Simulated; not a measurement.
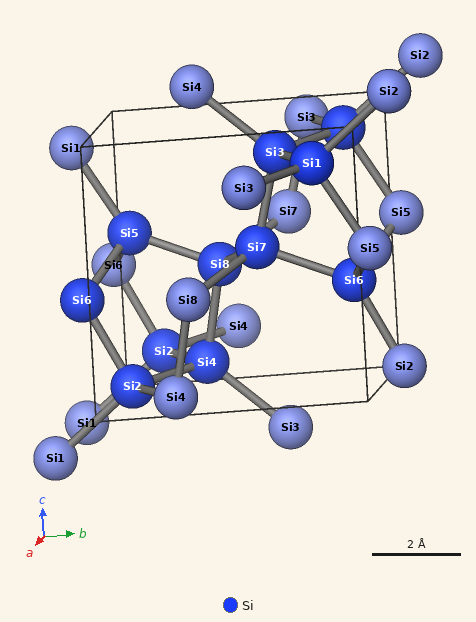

Fig. 1: The structure as given in the input (ball-and-stick view of the cell of the calculation, set on other vectors, seen slightly off an axis; neighbours outside the cell are drawn fainter; atoms are numbered from 1 in the order of the input). An atom can appear more than once, as a periodic image. Near neighbours in the periodic cell (some may lie outside the picture): Si has 4 Si at 2.21 to 2.52 Å.

Single-point calculation, with input and output: Si

Si (P1, 8 atoms in the cell), computed with DFT r2SCAN, scalar-relativistic, plane waves, PAW, no spin polarisation.

The structure derives from a Materials Project entry. It belongs to a series of runs on one base structure; here: all atoms moved at random (sigma 0.06 A a component), cell strained at random (sigma 0.01). Figures and captions count atoms from 1; the log counts them from 0 in places.

What the program printed
```
Engine: dft, x86_64-unknown-linux-gnu
Pseudopotentials: kind: paw
Pseudopotential: Si, paw, valence charge 4, recommended cutoff 500 eV (meta_gga), Si.paw
Functional definition: r2SCAN
  parameter k0 = 0.174
  parameter k1 = 0.065
  parameter a1 = 4.9479
  exchange = r2scan_x(k0 = k0, k1 = k1, a1 = a1)
  correlation = r2scan_c
Crystal: 8 atoms, lattice volume = 164.789 Å³
Basis set: ecut = 500 eV, 4165 PW (Γ), exchange–correlation on 216×216×192 points (64 copies of the dense FFT grid, shifted against one another)
Bands: 24, of which v1, the nominal top of the filled ones, is band 16 counted from 1 (15 counted from 0)
Symmetry: 1 space group operations
Space group: P1 (ITA 1), of the structure as read, at distance tolerance 5.5e-5 Å
k-points: 304 of 600 (time reversal used)
Non-local potential: Si, projectors of the file, l = 0: 2, l = 1: 2, l = 2: 2
PAW form: soft (Blöchl's): semilocal exchange-correlation on the pseudo side does not see the compensation charge
PAW frozen core: Si, regenerated for the run's functional (the file was generated under x = pbe(κ = 0.804, μ = 0.2195149727645171), c = pbe(β = 0.06672455060314922))
PAW one-centre angular grid: Si, 302 points (default); XC on 160 Gauss nodes
Initial density: superposition of atomic densities (neutral atoms: chi_scale 0, normalization atom), corrected by the library's trained network
Initial wavefunctions: pseudopotential atomic-orbital guess
Functional: x = r2scan, c = r2scan; τ floored in thin density (d = 2e-4 eV/Å³)
SCF iter   1: F=—  HF=-5111.091096 eV  |F-HF|=—  |Δ(HF+E_count)|=         —  Δρ=4.40e-3  dr2=4.27e-2  dr2_τ=5.37e-2  ethr=1.77e-3  ⟨swp⟩=7.9  Hψ=46856  notcnv=0  defer=24
preconditioner: auto → Resta (q_TF=auto, 2.076 Å⁻¹)  ε∞=4.9  [insulator: Δε(μ)=0.215 eV  Ē_g=8.318 eV  σ=0.050 eV  W_gap=1.00  n_scr=26 (ndim 8)  ℏωp=16.4 eV  f_vac=0.000  D(μ)=0.00/eV (n_scr^D=0)  ε∞_Penn≈4.9]
SCF iter   2: F=—  HF=-5111.160818 eV  |F-HF|=—  |Δ(HF+E_count)|=   6.97e-2  Δρ=2.83e-3  dr2=1.44e-2  dr2_τ=4.87e-5  ethr=1.33e-4  ⟨swp⟩=2.2  Hψ=15752  notcnv=0  defer=784
SCF iter   3: F=—  HF=-5111.158878 eV  |F-HF|=—  |Δ(HF+E_count)|=   1.94e-3  Δρ=2.47e-4  dr2=1.44e-4  dr2_τ=6.08e-6  ethr=4.51e-5  ⟨swp⟩=2.6  Hψ=10541  notcnv=0  defer=480
automatic band count: iteration 3 solves 23 bands in place of 24: the levels show a gap, and the empty bands left out lie too high to hold charge; the band table lists the bands solved (type scf.n_extra_bands for more)
SCF iter   4: F=—  HF=-5111.158946 eV  |F-HF|=—  |Δ(HF+E_count)|=   6.83e-5  Δρ=9.50e-5  dr2=1.78e-5  dr2_τ=1.88e-7  ethr=4.51e-7  ⟨swp⟩=2.1  Hψ=11265  notcnv=0  defer=480
SCF iter   5: F=—  HF=-5111.158974 eV  |F-HF|=—  |Δ(HF+E_count)|=   2.83e-5  Δρ=2.60e-5  dr2=1.98e-6  dr2_τ=1.97e-8  ethr=5.58e-8  ⟨swp⟩=2.8  Hψ=11703  notcnv=0  defer=480
SCF iter   6: F=—  HF=-5111.158975 eV  |F-HF|=—  |Δ(HF+E_count)|=   1.02e-6  Δρ=5.84e-6  dr2=1.52e-7  dr2_τ=1.71e-9  ethr=6.19e-9  ⟨swp⟩=2.4  Hψ=10372  notcnv=0  defer=480
SCF iter   7: F=-5111.158976 eV  HF=-5111.158976 eV  |F-HF|=9.19e-10  |Δ(HF+E_count)|=   3.61e-8  Δρ=1.44e-6  dr2=6.10e-9  dr2_τ=8.52e-11  ethr=3.13e-10  ⟨swp⟩=8.8  Hψ=33664  notcnv=0
SCF 1 converged in 7 iterations: F = -5111.158976 eV  dr2 = 6.10e-9
  greatest PAW one-centre occupation: 0.652 electrons in one spin orbital (limit 2), on the Si atom at site 4 (counted from 0), in its partial waves of l = 0
SCF converged after 7 iterations
Free energy (F): -5111.158976 eV
Harris-Foulkes:  -5111.158976 eV  (|F-HF|=9.19e-10)
Internal energy: -5111.158971 eV  (E = F + TS)
E sigma→0 (E₀):  -5111.158973 eV
Entropy (-TS):   -0.000004 eV (-0.001 meV/atom)
Fermi energy:    6.314256 eV
--- Per-component energies (eV) ---
  E_band       = 16.984866
  E_kinetic    = 325.939146
  E_local      = -283.025972  (includes V_loc(G=0)·N_el)
  E_nonlocal   = 201.339039
  E_hartree    = 88.171371
  E_xc         = -412.928443
  E_vxc        = -399.366388  (∫ρ·V_xc dr)
  E_paw        = -4156.187038  (= ΣΔE_a)
  E_vpaw       = -20.025468  (= ΣTr[D̂ρ^β])
  E_aug_tail   = 0.000035  (compensation charges beyond the density's cutoff)
  E_vtau       = 15.781646  (kinetic-family band-sum trace: ∫τ·v_τ [+ j·A + Jᵃ·Aᵃ] dr)
  E_ewald      = -873.855646
  E_core_change = -0.611464  (= ΣΔE_core)
  E_smearing   = -0.000004  (= −TS)
  E_closure    = -0.000000  (closes the sum)
  Σ components = -5111.158976   (vs F -5111.158976, Δ=0.00e0)
--- Forces (eV/Å), atoms counted from 1 ---
  atom   1  Si    -0.89760719     1.34239457     2.53673459
  atom   2  Si     1.21839698     0.24822798    -0.89269614
  atom   3  Si    -1.41005619    -1.45170824    -1.18434698
  atom   4  Si     0.79253318    -0.18900780     0.07842446
  atom   5  Si     0.07766264     0.17784720    -1.55318781
  atom   6  Si    -0.97525402    -0.19112986    -0.31720168
  atom   7  Si     2.28371834    -0.60483395    -0.99460131
  atom   8  Si    -1.08938419     0.66821009     2.32688549
  max |Σ_I F_I| component: 1.06e-5 eV/Å
--- Stress (GPa, compression-positive) ---
        3.987890      -0.175342       1.117836
       -0.175341       2.314806       1.474948
        1.117836       1.474948       1.389618
  P = ⅓ Tr σ = 2.5641 GPa (25.641 kbar)
--- Band table (eV; the first three rows and the last of 304) ---
  k-point 0: bands = ["-6.8922", "-4.7104", "-4.2119", "-3.4409", "-1.7702", "-0.5708", "0.3772", "1.0984", "2.1299", "3.1290", "3.4393", "4.7718", "5.0565", "5.3842", "5.8212", "6.2258", "6.8245", "7.6728", "8.2028", "8.3217", "8.5089", "9.0023", "9.4043"]
  k-point 1: bands = ["-6.8066", "-5.0165", "-4.1474", "-3.3393", "-1.7489", "-0.6342", "0.7068", "0.8501", "2.7572", "3.1603", "3.4993", "4.3374", "4.7180", "5.2676", "5.6139", "5.9313", "6.8765", "7.6676", "8.3510", "8.5225", "8.7955", "8.8305", "9.4873"]
  k-point 2: bands = ["-6.5566", "-5.5747", "-3.9953", "-3.3246", "-1.6737", "-0.8099", "0.8149", "1.7288", "3.2095", "3.2524", "3.6121", "3.7114", "3.9968", "5.0515", "5.2136", "5.5799", "6.9885", "7.7255", "7.9231", "8.8167", "8.9564", "9.1733", "9.5211"]
  k-point 303: bands = ["-6.1826", "-5.6629", "-4.4818", "-4.2092", "-0.2531", "0.4208", "1.2434", "1.5874", "2.0578", "3.0177", "3.2395", "3.5472", "3.9990", "4.5603", "5.2114", "5.3418", "6.4027", "7.4776", "7.5426", "8.4700", "9.3288", "9.4566", "9.5875"]
```

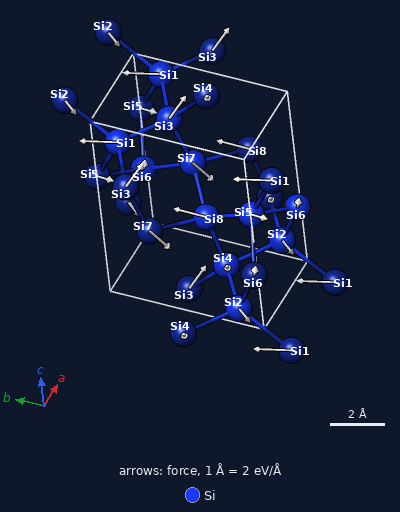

Fig. 2: Forces on the atoms as white arrows (ball-and-stick view of the cell of the calculation, set on other vectors, seen at an oblique angle; neighbours outside the cell are drawn fainter; atoms are numbered from 1 in the order of the input). The largest act on Si1 (3.01 eV/Å); Si8 (2.65 eV/Å); Si7 (2.56 eV/Å); Si3 (2.34 eV/Å), among others. The geometry is not a stationary point of this energy.

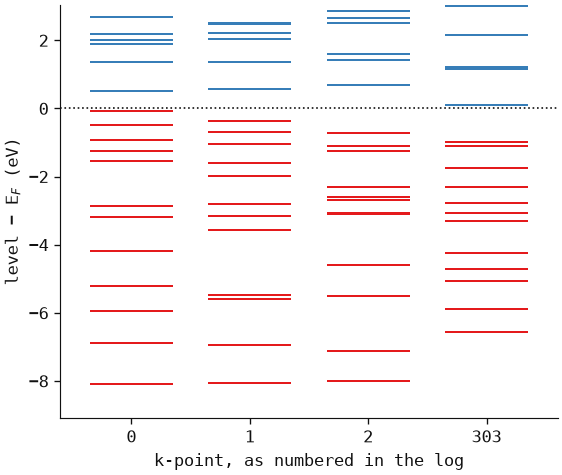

Fig. 3: Kohn–Sham levels near the Fermi level (dotted) at the few k-points that the log prints; levels within 0.02 eV of each other stand side by side. Among these points the highest filled and lowest empty levels are 0.18 eV apart, which is the gap on the mesh.

The run was set up as follows.

Input file
```yaml
crystal:
  lattice:
    - [6.8398356279, -1.9158075211, -0.0009951377]
    - [6.8336487433, 1.8935552524, -0.0210265243]
    - [-0.7484844561, -0.0315667775, 6.3288289888]
  atoms:
    - { symbol: Si, position: [0.0590929537, 0.0549455196, 0.8513181011] }
    - { symbol: Si, position: [0.9515856589, 0.9355799939, 0.1356873303] }
    - { symbol: Si, position: [0.5445752193, 0.5822520163, 0.6564343364] }
    - { symbol: Si, position: [0.4399848589, 0.4391523127, 0.3515303304] }
    - { symbol: Si, position: [0.2047391215, 0.2156989451, 0.0642951707] }
    - { symbol: Si, position: [0.7815525512, 0.8005308287, 0.9480469696] }
    - { symbol: Si, position: [0.7233802699, 0.7200874039, 0.5930111636] }
    - { symbol: Si, position: [0.2950893666, 0.2517529798, 0.3996765978] }
basis:
  ecutwfc: 500
kpoints:
  mp_grid: { grid: [10, 10, 6] }
hamiltonian:
  xc: r2scan
scf:
  occupations: { method: gaussian, width: 0.05 }
output:
  forces: true
  stress: true
  eigenvalues: true
```

Launch command:
```bash
dft run input.yaml --threads 2 --pin off --max-ram 5120MiB --backend cpu --events-out ev --progress --plain --runs-dir out
```

Summary

| quantity | value |
| --- | --- |
| outcome | converged |
| space group (tolerance 0.01 Å) | P1 (1) |
| electrons treated | 32 |
| free energy | −5111.1590 eV |
| Fermi energy | 6.314 eV |
| gap on the k-point mesh | 0.18 eV |
| pressure | 2.56 GPa |
| largest force (length of the vector) | 3.007 eV/Å |
| hardware | 2 threads of Intel Xeon @ 2.50GHz (Skylake/Cascade Lake), 192 GiB of memory available, shared host |
| wall time | 2.5 min (CPU time 5 min) |
| peak memory | 1.8 GiB |
